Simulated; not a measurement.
# Charge states of Ge_Al in AlH₃

Ge on an Al site (Ge_Al) in AlH₃ (Fd3̄m), in a supercell of 128 atoms. The energies are LDA results of an electronic-structure code. Formation energies are given with chemical potentials of the pure elements. For Al that is the Al-rich limit. Other conditions shift all charge states alike, by an amount that depends on the compounds of Ge too. Each straight piece belongs to one charge state, whose charge is the slope; dots mark the transition levels.

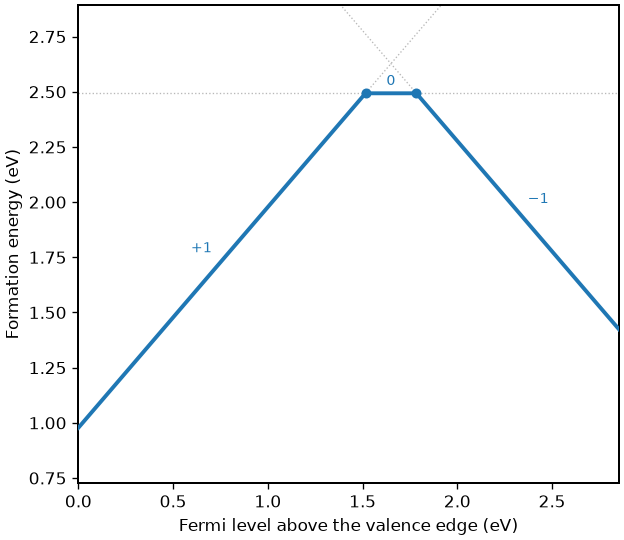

From the valence edge to the conduction edge the lowest charge state goes +1 → 0 → −1. The transition levels are ε(+1/0) = 1.52 eV and ε(0/−1) = 1.78 eV above the valence edge.

| charge state | formation energy at the valence edge (eV) | at the conduction edge (eV) |
| --- | --- | --- |
| +1 | 0.98 | 3.83 |
| 0 | 2.49 | 2.49 |
| −1 | 4.28 | 1.42 |

Charge states from +1 to −1 were run. The corrections for finite cell size reach 0.26 eV. LDA gives a gap of 2.85 eV, probably less than the measured one, and it can misplace deep levels by several tenths of an eV. Ge is taken from the pure element. If one of its compounds is more stable under these conditions, the defect costs more, by the same amount in every charge state. Whether AlH₃ takes this structure at room conditions isn't tested here.

Values given without a source come from calculations.

Measured cost of this study's runs, whether or not they are used above, all on 2 threads of Arm Neoverse V2, shared host:

| run | level | formula | atoms | charge | k-mesh | cutoff | wall time |
| --- | --- | --- | --- | --- | --- | --- | --- |
| cell relaxation | LDA | AlH3 | 16 | 0 | 6×6×6 | 420 eV | 4.8 s |
| DFPT phonons | LDA | AlH3 | 16 | 0 | 5×5×5 | 420 eV | 88 s |
| relaxation of atoms | LDA | Al31GeH96 | 128 | -1 | 1×1×1 | 420 eV | 60 s |
| relaxation of atoms | LDA, spin-polarised | Al31GeH96 | 128 | 0 | 1×1×1 | 420 eV | 94 s |
| relaxation of atoms | LDA | Al31GeH96 | 128 | +1 | 1×1×1 | 420 eV | 54 s |
| relaxation of atoms | LDA | AlH3 | 16 | 0 | 2×2×2 | 420 eV | 0.97 s |
| SCF | LDA | Al31GeH96 | 128 | -1 | 1×1×1 | 420 eV | 24 s |
| SCF and fields at the nuclei | LDA, spin-polarised | Al31GeH96 | 128 | 0 | 1×1×1 | 420 eV | 63 s |
| SCF | LDA | Al31GeH96 | 128 | +1 | 1×1×1 | 420 eV | 25 s |
| SCF and bands | LDA | AlH3 | 16 | 0 | 2×2×2 | 420 eV | 4.9 s |
| place-levels (post-processing) | LDA | Al31GeH96 | 128 | 0 | – | – | 0.21 s |

Each time is that of one step. Some steps read the files of earlier runs, which need not all be listed here.
